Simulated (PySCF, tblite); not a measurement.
# C10H24S2Si: NMR shifts, part 1 of 2

Wanted: NMR shifts for C10H24S2Si (`CCCCS[Si](C)(C)SCCCC`).

Computed with tblite 0.8.0 and PySCF 2.14.0 and routines of our own; the level stands in each step. Atoms count from 0.

**The experiment to reproduce.**

From U. Herzog, Habilitationsschrift, TU Bergakademie Freiberg, 2002/2003, for a solution: 29Si shift of Si5 against TMS 24.8 ppm.

The results are compared with them further down.

## (1) The system as given

37 atoms, charge 0, multiplicity 1; geometry from: force field, distance geometry or constructed start.

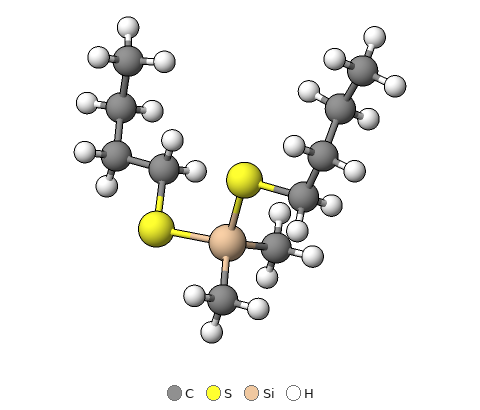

The starting geometry (carbon grey, sulfur yellow, silicon light orange, hydrogen white).

## (2) Optimising the geometry with GFN2-xTB

What the job is given:

```
{"job": {"kind": "relax", "xc": "GFN2-xTB", "basis": "xTB"}, "charge": 0, "multiplicity": 1}
C      4.653700     2.457000    -0.176200
C      3.532000     1.465800    -0.469400
C      3.742100     0.158900     0.319000
C      2.698200    -0.911300    -0.012100
S      1.042300    -0.479200     0.606800
Si    -0.208300    -2.108800    -0.036700
C     -0.255400    -2.145600    -1.882500
C      0.434900    -3.679800     0.693100
S     -2.185700    -1.762100     0.718400
C     -2.639900    -0.120700     0.075900
C     -4.069800     0.223700     0.486300
C     -4.559400     1.548300    -0.103600
C     -3.799900     2.763800     0.415800
H      5.626000     2.050700    -0.462900
H      4.485600     3.386600    -0.740900
H      4.678800     2.714800     0.895700
H      2.577500     1.927400    -0.201500
H      3.512100     1.248300    -1.539000
H      3.747700     0.367500     1.398600
H      4.729900    -0.242000     0.073300
H      3.004100    -1.850000     0.470100
H      2.661900    -1.081100    -1.088000
H     -0.939300    -2.914500    -2.233600
H     -0.588600    -1.194800    -2.298000
H      0.731700    -2.364700    -2.297900
H     -0.220400    -4.528400     0.434100
H      1.436200    -3.912100     0.322000
H      0.483200    -3.629900     1.785000
H     -1.937700     0.621500     0.470400
H     -2.554900    -0.123000    -1.014200
H     -4.142500     0.268800     1.581100
H     -4.753000    -0.562900     0.148800
H     -5.618200     1.672200     0.146200
H     -4.490700     1.515400    -1.193700
H     -4.253000     3.683700     0.027000
H     -3.814000     2.805800     1.501600
H     -2.754400     2.752800     0.077100
```

Run with:

```sh
$ OMP_NUM_THREADS=2 python large_run.py task.json out
```

This one command runs all jobs of the session in turn.

Standard output:

```text
step      E/eV     max force
  0   -1140.40992    1.456
  1   -1140.48990    0.558
  2   -1140.51298    0.448
  3   -1140.53023    0.265
  4   -1140.53950    0.191
  5   -1140.54540    0.116
  6   -1140.54906    0.131
  7   -1140.55157    0.127
  8   -1140.55350    0.095
  9   -1140.55440    0.070
 10   -1140.55624    0.086
 11   -1140.55692    0.090
 12   -1140.55870    0.071
 13   -1140.55975    0.077
 14   -1140.56095    0.103
 15   -1140.56234    0.108
 16   -1140.56433    0.083
 17   -1140.56617    0.071
 18   -1140.56729    0.062
 19   -1140.56786    0.053
 20   -1140.56832    0.042
 21   -1140.56891    0.046
 22   -1140.56958    0.067
 23   -1140.57027    0.078
 24   -1140.57086    0.063
 25   -1140.57130    0.028
 26   -1140.57159    0.034
 27   -1140.57182    0.041
 28   -1140.57205    0.038
 29   -1140.57231    0.029
 30   -1140.57258    0.035
 31   -1140.57281    0.029
 32   -1140.57303    0.036
 33   -1140.57327    0.035
 34   -1140.57352    0.028
 35   -1140.57376    0.028
 36   -1140.57396    0.031
 37   -1140.57418    0.029
 38   -1140.57444    0.033
 39   -1140.57479    0.034
 40   -1140.57520    0.044
 41   -1140.57563    0.052
 42   -1140.57599    0.042
 43   -1140.57626    0.025
 44   -1140.57646    0.023
 45   -1140.57664    0.025
 46   -1140.57679    0.021
 47   -1140.57691    0.016
```

Along the way:

| step | energy from step 0 (eV) | largest force (eV/Å) |
| --- | --- | --- |
| 0 | 0.0000 | 1.4563 |
| 1 | -0.0800 | 0.5586 |
| 2 | -0.1031 | 0.4487 |
| 3 | -0.1203 | 0.2652 |
| 4 | -0.1296 | 0.1917 |
| 5 | -0.1355 | 0.1156 |
| 6 | -0.1391 | 0.1309 |
| 7 | -0.1417 | 0.1266 |
| 8 | -0.1436 | 0.0949 |
| 11 | -0.1470 | 0.0903 |
| 14 | -0.1510 | 0.1030 |
| 17 | -0.1562 | 0.0710 |
| 20 | -0.1584 | 0.0416 |
| 23 | -0.1603 | 0.0787 |
| 27 | -0.1619 | 0.0405 |
| 30 | -0.1627 | 0.0345 |
| 33 | -0.1634 | 0.0352 |
| 36 | -0.1640 | 0.0312 |
| 39 | -0.1649 | 0.0342 |
| 43 | -0.1663 | 0.0248 |
| 44 | -0.1665 | 0.0229 |
| 45 | -0.1667 | 0.0244 |
| 46 | -0.1669 | 0.0208 |
| 47 | -0.1670 | 0.0158 |

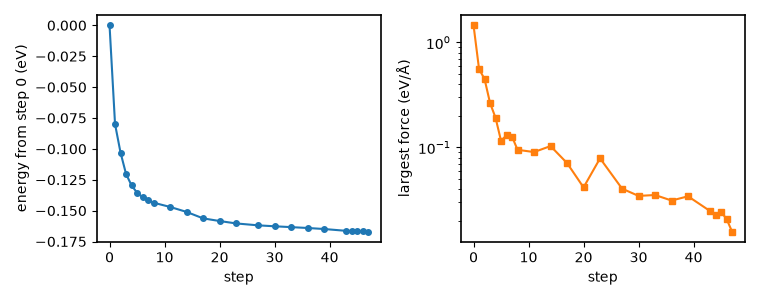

Energy and largest force along the relaxation.

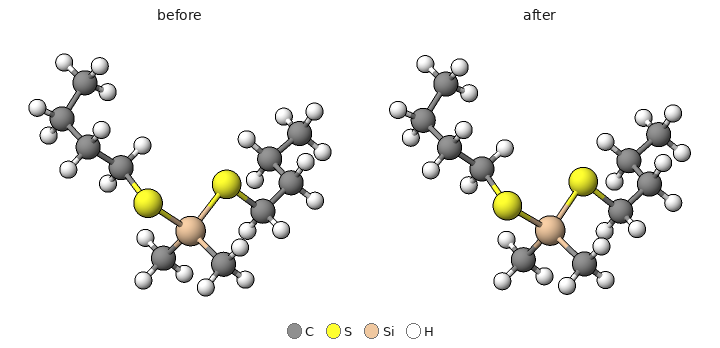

The geometry before (left) and after (right).

Close pairs (by a distance rule), those that changed most:

| bond | before (Å) | after (Å) | change (Å) |
| --- | --- | --- | --- |
| Si5–C6 | 1.847 | 1.910 | +0.063 |
| Si5–C7 | 1.848 | 1.897 | +0.050 |
| C7–H25 | 1.103 | 1.085 | -0.018 |
| C3–S4 | 1.820 | 1.835 | +0.016 |
| C0–H15 | 1.103 | 1.088 | -0.015 |
| S4–Si5 | 2.153 | 2.168 | +0.015 |
| C1–C2 | 1.541 | 1.526 | -0.015 |
| C0–H14 | 1.101 | 1.087 | -0.014 |

The next job starts from the end point, and lists it.

## (3) Relaxing the molecule at PBE0-D3(BJ)/def2-SVP

What the job is given:

```
{"job": {"xc": "PBE0", "basis": "def2-SVP", "d3": "d3bj", "grid": 1, "kind": "geom"}, "charge": 0, "multiplicity": 1}
C      4.612678     2.438167    -0.164270
C      3.506706     1.439981    -0.478390
C      3.688322     0.143814     0.305980
C      2.619701    -0.889950    -0.006814
S      0.966883    -0.322406     0.554005
Si    -0.203409    -2.043793    -0.050746
C     -0.212439    -2.120686    -1.958900
C      0.463679    -3.642190     0.723812
S     -2.209304    -1.815485     0.703960
C     -2.615742    -0.135497     0.091106
C     -4.027465     0.230005     0.518325
C     -4.512943     1.538411    -0.105870
C     -3.764384     2.758560     0.416399
H      5.584543     2.030067    -0.433950
H      4.463578     3.361131    -0.718469
H      4.622647     2.671522     0.897943
H      2.538243     1.872991    -0.223425
H      3.503321     1.219961    -1.548901
H      3.668049     0.362674     1.375485
H      4.662549    -0.293946     0.068891
H      2.831424    -1.824874     0.510666
H      2.559529    -1.073512    -1.079223
H     -0.923891    -2.860612    -2.313547
H     -0.484706    -1.161067    -2.392462
H      0.765069    -2.389702    -2.349297
H     -0.204003    -4.470364     0.512150
H      1.443896    -3.894129     0.331515
H      0.543110    -3.549346     1.802953
H     -1.872688     0.544705     0.503766
H     -2.535090    -0.153749    -0.995713
H     -4.064132     0.303915     1.606769
H     -4.696085    -0.581345     0.221317
H     -5.575751     1.649440     0.118929
H     -4.410226     1.482287    -1.192284
H     -4.204853     3.670763     0.020221
H     -3.815295     2.796094     1.502227
H     -2.718667     2.730017     0.121902
```

Standard output:

```text
step   0  E = -1480.01105567  max force = 0.016567
step   1  E = -1480.01633183  max force = 0.002237
step   2  E = -1480.01667005  max force = 0.001167
step   3  E = -1480.01687236  max force = 0.001100
step   4  E = -1480.01722545  max force = 0.001625
step   5  E = -1480.01756902  max force = 0.001867
step   6  E = -1480.01770176  max force = 0.000917
step   7  E = -1480.01782332  max force = 0.000831
step   8  E = -1480.01791308  max force = 0.001190
step   9  E = -1480.01828788  max force = 0.001153
step  10  E = -1480.01733174  max force = 0.002437
step  11  E = -1480.01833413  max force = 0.000781
step  12  E = -1480.01809732  max force = 0.003826
step  13  E = -1480.01856712  max force = 0.001158
step  14  E = -1480.01874051  max force = 0.000900
step  15  E = -1480.01898410  max force = 0.000878
step  16  E = -1480.01899342  max force = 0.001025
step  17  E = -1480.01917228  max force = 0.000723
step  18  E = -1480.01936657  max force = 0.000560
step  19  E = -1480.01951044  max force = 0.000479
step  20  E = -1480.01986103  max force = 0.001176
step  21  E = -1480.02002031  max force = 0.001381
step  22  E = -1480.02015627  max force = 0.002368
step  23  E = -1480.02033057  max force = 0.001226
step  24  E = -1480.02052191  max force = 0.000941
step  25  E = -1480.02055222  max force = 0.000897
step  26  E = -1480.02074563  max force = 0.000574
step  27  E = -1480.02080858  max force = 0.000330
step  28  E = -1480.02084972  max force = 0.000222
step  29  E = -1480.02088114  max force = 0.000231
step  30  E = -1480.02090680  max force = 0.000337
step  31  E = -1480.02091703  max force = 0.000297
optimisation converged
```

It took 15 min on 2 threads of Arm Neoverse V2, shared host; peak memory 1.7 GiB.

Step by step: (the energy doesn't fall at every step)

| step | energy from step 0 (eV) | largest force component (eV/Å) |
| --- | --- | --- |
| 0 | 0.0000 | 0.8519 |
| 1 | -0.1436 | 0.1150 |
| 2 | -0.1528 | 0.0600 |
| 3 | -0.1583 | 0.0566 |
| 4 | -0.1679 | 0.0836 |
| 5 | -0.1772 | 0.0960 |
| 6 | -0.1808 | 0.0472 |
| 7 | -0.1842 | 0.0427 |
| 8 | -0.1866 | 0.0612 |
| 9 | -0.1968 | 0.0593 |
| 10 | -0.1708 | 0.1253 |
| 11 | -0.1981 | 0.0402 |
| 12 | -0.1916 | 0.1967 |
| 13 | -0.2044 | 0.0595 |
| 14 | -0.2091 | 0.0463 |
| 15 | -0.2157 | 0.0451 |
| 16 | -0.2160 | 0.0527 |
| 17 | -0.2209 | 0.0372 |
| 18 | -0.2262 | 0.0288 |
| 19 | -0.2301 | 0.0246 |
| 20 | -0.2396 | 0.0605 |
| 21 | -0.2439 | 0.0710 |
| 22 | -0.2476 | 0.1218 |
| 23 | -0.2524 | 0.0630 |
| 24 | -0.2576 | 0.0484 |
| 25 | -0.2584 | 0.0461 |
| 26 | -0.2637 | 0.0295 |
| 27 | -0.2654 | 0.0170 |
| 28 | -0.2665 | 0.0114 |
| 29 | -0.2674 | 0.0119 |
| 30 | -0.2681 | 0.0173 |
| 31 | -0.2683 | 0.0153 |

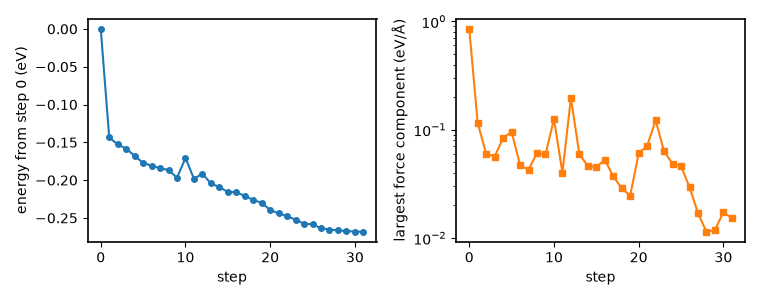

Energy and force, step by step.

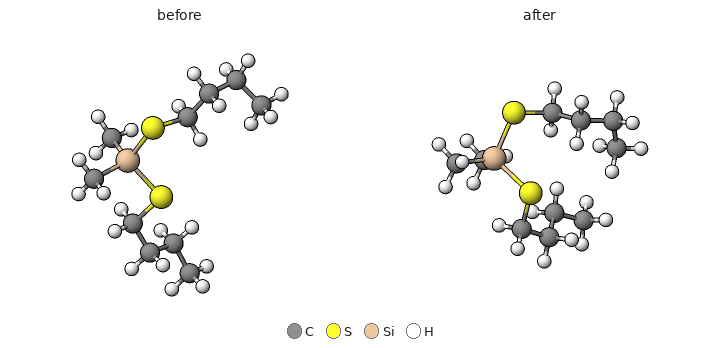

The geometry before (left) and after (right).

Close pairs (by a distance rule), those that changed most:

| bond | before (Å) | after (Å) | change (Å) |
| --- | --- | --- | --- |
| Si5–C6 | 1.910 | 1.877 | -0.033 |
| Si5–C7 | 1.897 | 1.871 | -0.027 |
| C7–H25 | 1.085 | 1.102 | +0.017 |
| C7–H26 | 1.085 | 1.101 | +0.016 |
| C6–H22 | 1.086 | 1.101 | +0.015 |
| C6–H24 | 1.086 | 1.101 | +0.015 |
| C12–H36 | 1.087 | 1.101 | +0.014 |
| C0–H15 | 1.088 | 1.102 | +0.014 |

The end geometry stands in the next job.

| at the end point | value |
| --- | --- |
| point group (found at 0.08 Å tolerance) | C1 |
| rotational constants (GHz, main isotopes) | 0.511, 0.445, 0.288 |
| dipole moment (D) | 2.56 |

## (4) NMR shifts: GIAO PBE0/pcSseg-2

What the job is given:

```
{"job": {"kind": "nmr", "xc": "PBE0", "basis": "pcSseg-2", "pop": true}, "charge": 0, "multiplicity": 1}
C      2.246689     2.661843    -0.649747
C      2.004702     1.173197    -0.468259
C      2.503848     0.640118     0.865825
C      2.169928    -0.821203     1.124308
S      0.366910    -1.086618     1.357620
Si    -0.222642    -2.408089    -0.239602
C      0.680986    -2.005681    -1.834551
C      0.020182    -4.208559     0.205762
S     -2.337873    -2.134095    -0.431321
C     -2.448026    -0.318836    -0.677331
C     -2.889816     0.409484     0.581120
C     -2.980410     1.924337     0.411578
C     -1.642624     2.609744     0.169245
H      3.318386     2.909681    -0.582404
H      1.885223     3.014138    -1.627740
H      1.723685     3.244935     0.125243
H      0.925333     0.960218    -0.542841
H      2.486795     0.609683    -1.286556
H      2.087109     1.250570     1.686376
H      3.601294     0.757950     0.925586
H      2.651636    -1.170601     2.049100
H      2.539641    -1.459664     0.307397
H      0.296401    -2.665279    -2.628305
H      0.523443    -0.962628    -2.143775
H      1.765341    -2.177005    -1.746965
H     -0.344765    -4.864002    -0.600849
H      1.089174    -4.419917     0.366078
H     -0.521022    -4.453387     1.131374
H     -1.474189     0.052291    -1.029981
H     -3.167773    -0.165405    -1.496664
H     -2.182540     0.168238     1.391724
H     -3.868789     0.010472     0.894087
H     -3.440983     2.344447     1.321397
H     -3.677174     2.163916    -0.411929
H     -1.752328     3.704585     0.143307
H     -0.921817     2.359888     0.963998
H     -1.188453     2.308404    -0.787581
```

Method: GIAO PBE0/pcSseg-2 NMR shielding, non-relativistic, gas phase.

Standard output:

```text
start: PBE on a coarse grid of 29002 points
cycle   1  E = -1480.3434981718  dE =  5.149e-01  |g| = 9.878e-01  |ddm| = 4.197e+00
cycle   2  E = -1479.9704565919  dE =  3.730e-01  |g| = 1.523e+00  |ddm| = 2.092e+00
cycle   3  E = -1480.5974318318  dE = -6.270e-01  |g| = 1.700e-01  |ddm| = 1.417e+00
cycle   4  E = -1480.6037198828  dE = -6.288e-03  |g| = 8.255e-02  |ddm| = 4.282e-01
cycle   5  E = -1480.6053292370  dE = -1.609e-03  |g| = 2.169e-02  |ddm| = 1.405e-01
cycle   6  E = -1480.6054330642  dE = -1.038e-04  |g| = 8.391e-03  |ddm| = 2.937e-02
final grid: 247912 points
cycle   7  E = -1480.7999871211  dE = -1.059e-02  |g| = 4.335e-02  |ddm| = 4.515e-01
cycle   8  E = -1480.7998099727  dE =  1.771e-04  |g| = 4.834e-02  |ddm| = 9.816e-02
cycle   9  E = -1480.8004091459  dE = -5.992e-04  |g| = 5.785e-03  |ddm| = 6.427e-02
cycle  10  E = -1480.8004155494  dE = -6.403e-06  |g| = 2.267e-03  |ddm| = 1.543e-02
cycle  11  E = -1480.8004191142  dE = -3.565e-06  |g| = 4.982e-04  |ddm| = 4.948e-03
cycle  12  E = -1480.8004192348  dE = -1.206e-07  |g| = 1.270e-04  |ddm| = 6.273e-04
cycle  13  E = -1480.8004167323  dE =  2.503e-06  |g| = 3.209e-05  |ddm| = 2.102e-04
converged SCF energy = -1480.8004167323

GIAO shielding tensors (ppm)
atom      isotropic    diamagn.    paramagn.     s11        s22        s33       span
  0 C      167.909     235.974     -68.065    157.271    160.951    185.506     28.235
  1 C      158.982     253.012     -94.030    146.829    163.530    166.585     19.756
  2 C      145.744     243.017     -97.272    132.942    142.461    161.830     28.888
  3 C      150.360     244.935     -94.576    130.917    153.561    166.600     35.683
  4 S      620.115    1065.433    -445.317    502.866    576.163    781.318    278.452
  5 Si     307.101     884.007    -576.905    285.935    293.790    341.579     55.645
  6 C      181.715     252.601     -70.887    170.928    185.809    188.407     17.479
  7 C      179.748     244.477     -64.729    170.448    178.251    190.545     20.097
  8 S      604.741    1061.144    -456.402    472.572    556.705    784.947    312.375
  9 C      152.717     251.866     -99.149    128.894    156.912    172.346     43.452
 10 C      143.811     246.854    -103.043    125.082    136.460    169.890     44.809
 11 C      157.803     231.836     -74.032    148.923    155.536    168.951     20.028
 12 C      168.957     250.646     -81.689    155.239    169.199    182.432     27.193
 13 H       30.406      26.721       3.684     25.708     27.969     37.539     11.831
 14 H       30.121      29.060       1.061     25.829     27.761     36.773     10.944
 15 H       30.555      30.115       0.440     26.214     29.722     35.728      9.514
 16 H       29.076      41.072     -11.997     22.899     29.108     35.220     12.321
 17 H       30.322      35.645      -5.323     25.443     30.828     34.694      9.251
 18 H       30.043      33.495      -3.452     26.397     29.472     34.259      7.862
 19 H       29.633      29.468       0.165     24.118     28.552     36.229     12.111
 20 H       28.378      30.686      -2.307     20.925     27.867     36.343     15.418
 21 H       29.113      34.931      -5.817     23.859     29.854     33.626      9.767
 22 H       31.024      31.544      -0.520     26.818     27.857     38.397     11.579
 23 H       30.677      37.384      -6.707     27.293     29.349     35.387      8.094
 24 H       30.644      34.598      -3.954     26.391     29.633     35.908      9.517
 25 H       30.959      28.326       2.632     26.342     28.464     38.070     11.728
 26 H       30.930      29.892       1.038     26.473     29.410     36.906     10.432
 27 H       30.835      29.402       1.433     26.627     28.803     37.076     10.448
 28 H       28.443      40.618     -12.175     22.479     30.342     32.507     10.028
 29 H       29.065      32.887      -3.822     22.420     28.947     35.828     13.408
 30 H       29.355      35.621      -6.266     25.484     29.519     33.062      7.578
 31 H       29.537      30.353      -0.816     23.936     29.981     34.693     10.757
 32 H       29.632      26.228       3.403     24.010     28.106     36.780     12.769
 33 H       30.047      26.939       3.109     25.248     28.583     36.311     11.063
 34 H       30.206      29.945       0.261     24.841     28.494     37.283     12.441
 35 H       30.423      36.075      -5.652     26.630     29.173     35.465      8.836
 36 H       30.150      36.743      -6.592     26.654     29.657     34.139      7.485
```

Wall time 1.9 min (2 threads of Arm Neoverse V2, shared host); peak memory 2.4 GiB.

Shifts follow as δ = σ(reference) − σ, with reference shieldings (ppm) from runs at the same level and on the same kind of geometry: 1H TMS 31.25, 13C TMS 184.1, 29Si TMS 341.3, 33S CS2 503. The references are single molecules in the gas phase. Atoms listed in one row are averaged.

| atoms | environment | σ (ppm) | δ (ppm) | measured |
| --- | --- | --- | --- | --- |
| C2, C10 | sp3 CH2 | 144.8 | 39.3 | – |
| C3, C9 | sp3 CH2 bonded to S | 151.5 | 32.6 | – |
| C1, C11 | sp3 CH2 | 158.4 | 25.7 | – |
| C0, C12 | methyl carbon | 168.4 | 15.7 | – |
| C6, C7 | methyl carbon bonded to Si | 180.7 | 3.4 | – |
| H20, H21, H28, H29 | hydrogen on an sp3 CH2 bonded to S | 28.75 | 2.50 | – |
| H18, H19, H30, H31 | hydrogen on an sp3 CH2 | 29.64 | 1.60 | – |
| H16, H17, H32, H33 | hydrogen on an sp3 CH2 | 29.77 | 1.48 | – |
| H13, H14, H15, H34, H35, H36 | hydrogen on a methyl carbon | 30.31 | 0.93 | – |
| H22, H23, H24, H25, H26, H27 | hydrogen on a methyl carbon bonded to Si | 30.84 | 0.40 | – |
| S4, S8 | sulfur bonded to C, Si | 612 | -109 | – |
| Si5 | silicon bonded to 2 C, 2 S | 307.1 | 34.2 | 24.8 |

Measured data from: solution; U. Herzog, Habilitationsschrift, TU Bergakademie Freiberg, 2002/2003, against TMS.

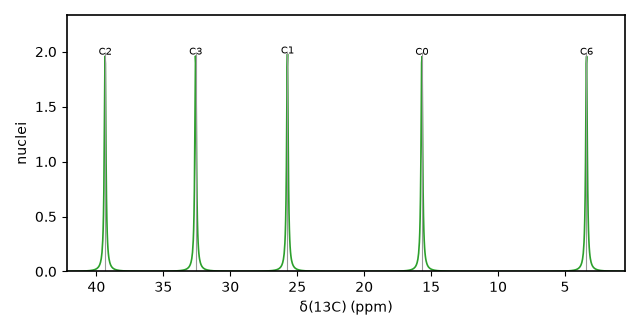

13C lines at the computed shifts, without couplings. Lines are broadened to a width of 0.14 ppm (Lorentzian).

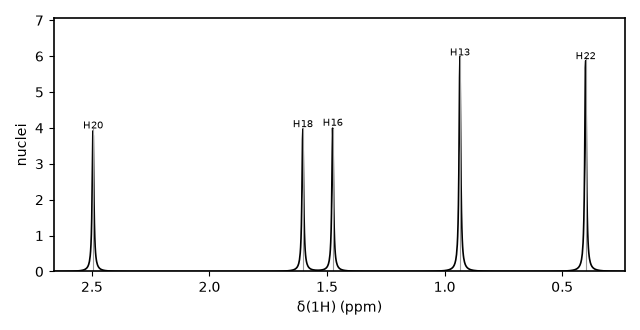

1H lines at the computed shifts, without couplings. Lines are broadened to a width of 0.01 ppm (Lorentzian).

Charges from the same density, by scheme (e):

| atoms | Mulliken | IAO | Hirshfeld | ESP fit |
| --- | --- | --- | --- | --- |
| C0, C12 | -0.08 | -0.42 | -0.12 | -0.40 |
| C1, C11 | -0.03 | -0.25 | -0.07 | 0.16 |
| C2, C10 | -0.02 | -0.25 | -0.08 | -0.20 |
| C3, C9 | -0.11 | -0.32 | -0.08 | 0.20 |
| S4, S8 | -0.21 | -0.21 | -0.07 | -0.40 |
| Si5 | 0.34 | 0.94 | 0.33 | 0.69 |
| C6, C7 | -0.25 | -0.74 | -0.22 | -0.68 |

ESP fit charges:

C0 -0.57; C1 0.32; C2 -0.25; C3 0.20; S4 -0.42; Si5 0.69; C6 -0.75; C7 -0.61; S8 -0.38; C9 0.20; C10 -0.16; C11 0.01; C12 -0.23; H13 0.14; H14 0.13; H15 0.11; H16 0.05; H17 -0.04; H18 0.10; H19 0.04; H20 0.03; H21 -0.01; H22 0.18; H23 0.15; H24 0.22; H25 0.18; H26 0.14; H27 0.15; H28 -0.04; H29 0.05; H30 0.07; H31 0.06; H32 0.03; H33 0.01; H34 0.06; H35 0.09; H36 0.05

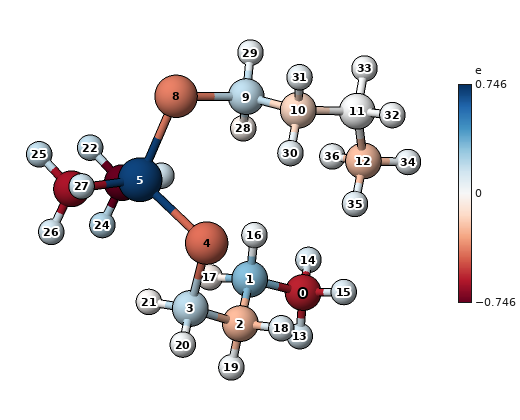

ESP fit charges, as colours on the atoms.

Mayer bond orders: C0–C1 0.98, C1–C2 0.96, C2–C3 0.94, C3–S4 0.89, S4–Si5 1.20, Si5–C6 0.93, Si5–C7 0.87, Si5–S8 1.12, S8–C9 0.90, C9–C10 0.90, C10–C11 0.95, C11–C12 0.96.

(Continued in part 2 of 2.)
